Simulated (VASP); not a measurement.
# Density of states of Ga₃Ir

Ga₃Ir, tetragonal, space group P4₂/mnm (No. 136); a = 6.506 Å and c = 6.574 Å. Computed with r²SCAN+rVV10 in VASP (6 × 6 × 6 k-points). The cell was relaxed with r²SCAN+rVV10. Zero is the top of the valence band.

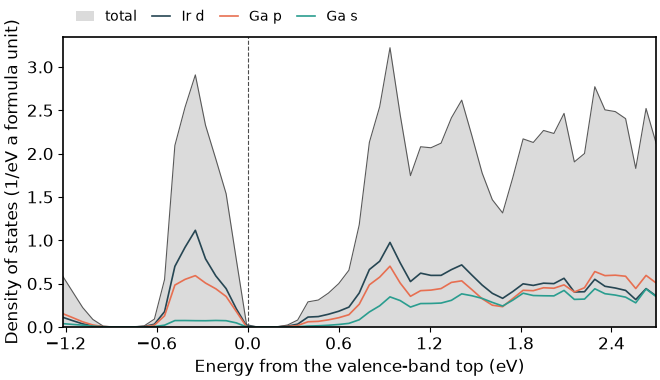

Between 0 and 0.19 eV the mesh has no states: that is the gap. The filled states reach without a break from zero down to about −0.6 eV and hold 1 electron a formula unit; taken together they are a mix of Ir d (35 %) and Ga p (20 %). The run's other 47 electrons a formula unit lie deeper. Gaps from r²SCAN tend to be too small. The curves by orbital and the shares of the total count only what lies inside spheres round the atoms; the rest lies between them. Spin–orbit coupling is left out; with Ir in the crystal it would split and shift some of these bands, gaps included.

The run (VASP, SCF and DOS, r2SCAN+rVV10, Ga3Ir, 16 atoms, k-mesh 6×6×6, cutoff 400 eV) took 6.6 min on 8 MPI ranks of Intel Xeon Platinum 8488C (Sapphire Rapids), shared host.
